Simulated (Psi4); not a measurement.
# wB97X-V/cc-pVDZ run of C3H5Cl (SMILES C/C=C/Cl)

Aim: the vertical singlet–triplet gap of C3H5Cl at wB97X-V/cc-pVDZ, from 2 runs. 

Program for the calculation: Psi4 1.11.

1 further run of the same task is left out (set aside as unsound or not needed).

**The experiment to reproduce.**

NIST CCCBDB quotes, for the gas: dipole moment 1.97 D.

The runs below are set against these values where they give the same quantity.

### 1 The structure to begin with

C3H5Cl has 9 atoms, charge 0, and is taken as a singlet. As SMILES, `C/C=C/Cl`. The coordinates come from a PBE0-D4/def2-TZVP relaxation.

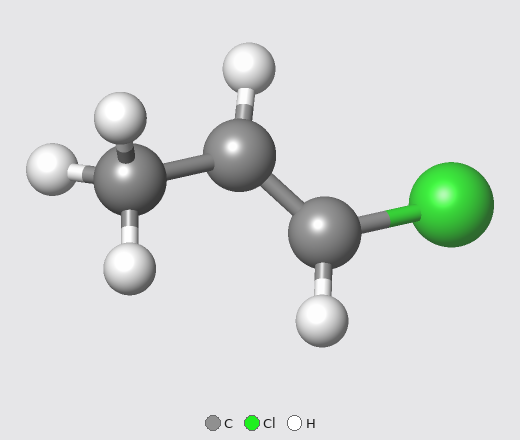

The structure, seen from a chosen angle (carbon grey, chlorine green, hydrogen white).

### 2 The energy at wB97X-V/cc-pVDZ

The input, calc.dat:

```
memory 2200 MB

molecule mol {
  0 1
  C      0.32886904     2.04415454    -0.91039446
  C      0.15034661    -0.74583711    -0.58806387
  C     -0.51343859    -1.84102788     1.55838155
  Cl    -0.71975889    -5.06913364     1.93354887
  H     -0.94388040     2.69592108    -2.40409068
  H     -0.15210406     3.04436768     0.82794571
  H      2.24083724     2.60033874    -1.46795815
  H      0.59135200    -1.92736947    -2.20791821
  H     -0.98224185    -0.80139505     3.25851145
  units au
  symmetry c1
}

set basis cc-pVDZ
set puream true
set e_convergence 1e-09
set d_convergence 1e-08
set scf_type pk
set dft_radial_points 99
set dft_spherical_points 590

energy("wb97x-v")
```

Started as:

```sh
$ psi4 calc.dat calc.out -n 1
```

calc.out:

```text
[...]
  Running in c1 symmetry.
[...]
  Nuclear repulsion =  142.331544729731547
[...]
  Multiplicity = 1
[...]
  Nalpha       = 20
  Nbeta        = 20
[...]
    Number of basis functions: 85
[...]
   @RKS iter   1:  -577.28877846562466   -3.68805e-01   5.41051e-03 DIIS/ADIIS
[...]
   @RKS iter  12:  -577.41140318195767   -1.93268e-12   4.10973e-09 DIIS
[...]
    Orbital Energies [Eh]
    ---------------------
    Doubly Occupied:
       1A   -101.525445     2A    -10.334592     3A    -10.298320
       4A    -10.291768     5A     -9.554881     6A     -7.310380
       7A     -7.300297     8A     -7.299884     9A     -1.005333
      10A     -0.917841    11A     -0.806255    12A     -0.689941
      13A     -0.581502    14A     -0.564911    15A     -0.535224
      16A     -0.490549    17A     -0.471946    18A     -0.464997
      19A     -0.409397    20A     -0.342766
[...]
  @RKS Final Energy:  -577.41140318195767
   => Energetics <=
    Nuclear Repulsion Energy =            142.3315447297315472
    One-Electron Energy =               -1074.3924492539167659
    Two-Electron Energy =                 388.1872225046632821
    DFT Exchange-Correlation Energy =     -33.6983528338481335
    Empirical Dispersion Energy =           0.0000000000000000
    VV10 Nonlocal Energy =                  0.1606316714123344
    Total Energy =                       -577.4114031819576667
[...]
 Multipole Moments:
 ------------------------------------------------------------------------------------
     Multipole            Electronic (a.u.)      Nuclear  (a.u.)        Total (a.u.)
 ------------------------------------------------------------------------------------
 L = 1.  Multiply by 2.5417464519 to convert [e a0] to [Debye]
 Dipole X            :         -1.2898798            1.3744873            0.0846075
 Dipole Y            :         -9.1821789            9.9170871            0.7349082
 Dipole Z            :          3.4543192           -3.6673206           -0.2130015
 Magnitude           :                                                    0.7698169
[...]
```

Wall time 4.2 min (1 thread of Intel Xeon Platinum 8259CL at 2.50GHz (Skylake/Cascade Lake), shared host); peak memory 1.6 GiB.

### 3 The triplet

The input, c3h5cl.xyz:

```xyz
9
C3H5Cl
C      0.174030     1.081720    -0.481760
C      0.079560    -0.394680    -0.311190
C     -0.271700    -0.974230     0.824660
Cl    -0.380880    -2.682470     1.023190
H     -0.499480     1.426620    -1.272190
H     -0.080490     1.611010     0.438130
H      1.185800     1.376040    -0.776810
H      0.312930    -1.019920    -1.168380
H     -0.519780    -0.424080     1.724330
```

The input, calc.py:

```python
import psi4

psi4.set_memory('2200 MB')
psi4.set_num_threads(1)
psi4.core.set_output_file('output.dat', False)

with open('c3h5cl.xyz') as f:
    atoms = ''.join(f.readlines()[2:])
geom = psi4.geometry('0 3\n' + atoms + 'symmetry c1\nno_reorient\nno_com')

psi4.set_options({
    'basis': 'cc-pVDZ',
    'reference': 'uks',
    'puream': True,
    'e_convergence': 1e-09,
    'd_convergence': 1e-08,
    'scf_type': 'pk',
    'dft_radial_points': 99,
    'dft_spherical_points': 590,
    'maxiter': 100,
})

E = psi4.energy('WB97X-V', molecule=geom)
print(f'WB97X-V energy: {E:.10f} Eh')
```

Started as:

```sh
$ python calc.py
```

output.dat:

```text
[...]
  Running in c1 symmetry.
[...]
  Nuclear repulsion =  142.331544706865827
[...]
  Multiplicity = 3
[...]
  Nalpha       = 21
  Nbeta        = 19
[...]
    Number of basis functions: 85
[...]
   @UKS iter   1:  -577.04883132534349   -1.28858e-01   6.52245e-03 DIIS/ADIIS
[...]
   @UKS iter  14:  -577.24994578638211   -2.84217e-12   6.29043e-09 DIIS
[...]
   @S^2 Observed:                2.006855317E+00
[...]
    Orbital Energies [Eh]
    ---------------------
    Alpha Occupied:
       1A   -101.544524     2A    -10.325759     3A    -10.289722
       4A    -10.282995     5A     -9.572207     6A     -7.326583
       7A     -7.320443     8A     -7.316833     9A     -1.021524
      10A     -0.929896    11A     -0.817534    12A     -0.696954
      13A     -0.589836    14A     -0.566974    15A     -0.548790
      16A     -0.494095    17A     -0.493723    18A     -0.469847
      19A     -0.420652    20A     -0.392977    21A     -0.189991
    Alpha Virtual:
      22A      0.133336    23A      0.170009    24A      0.179196
      25A      0.216578    26A      0.221236    27A      0.235027
[...]
  @UKS Final Energy:  -577.24994578638211
   => Energetics <=
    Nuclear Repulsion Energy =            142.3315447068658273
    One-Electron Energy =               -1074.0552076032688547
    Two-Electron Energy =                 388.0357400714441383
    DFT Exchange-Correlation Energy =     -33.7226897674065711
    Empirical Dispersion Energy =           0.0000000000000000
    VV10 Nonlocal Energy =                  0.1606668059833571
    Total Energy =                       -577.2499457863821135
[...]
 Multipole Moments:
 ------------------------------------------------------------------------------------
     Multipole            Electronic (a.u.)      Nuclear  (a.u.)        Total (a.u.)
 ------------------------------------------------------------------------------------
 L = 1.  Multiply by 2.5417464519 to convert [e a0] to [Debye]
 Dipole X            :         11.7409306          -11.6872758            0.0536549
 Dipole Y            :         84.3647636          -83.8196716            0.5450921
 Dipole Z            :        -31.3632559           31.2363603           -0.1268956
 Magnitude           :                                                    0.5622337
[...]
```

On the terminal:

```text
WB97X-V energy: -577.2499457864 Eh
```

Wall time 5 min (1 thread of Intel Xeon Platinum 8259CL at 2.50GHz (Skylake/Cascade Lake), shared host); peak memory 1.6 GiB.

### 4 Results

Level: wB97X-V/cc-pVDZ.

| quantity | value |
| --- | --- |
| singlet: total energy | -577.41140 Eh |
| singlet: dipole moment | 1.96 D |
| singlet: HOMO energy | -9.33 eV |
| singlet: LUMO energy | 2.64 eV |
| singlet: HOMO–LUMO gap | 11.96 eV |
| triplet: total energy | -577.24995 Eh |
| triplet: dipole moment | 1.43 D |
| triplet: HOMO energy (highest over α and β) | -5.17 eV |
| triplet: LUMO energy (lowest over α and β) | -1.76 eV |
| triplet: ⟨S²⟩ | 2.007 |
| vertical energy of the triplet above the singlet | 4.393 eV |

At this shape the triplet lies 4.39 eV (101 kcal/mol) above the singlet. At wB97X-V/cc-pVDZ: Experiment gives 1.97 D for the dipole moment (NIST CCCBDB), so the computed value is 0.01 D (0.7 %) too low.
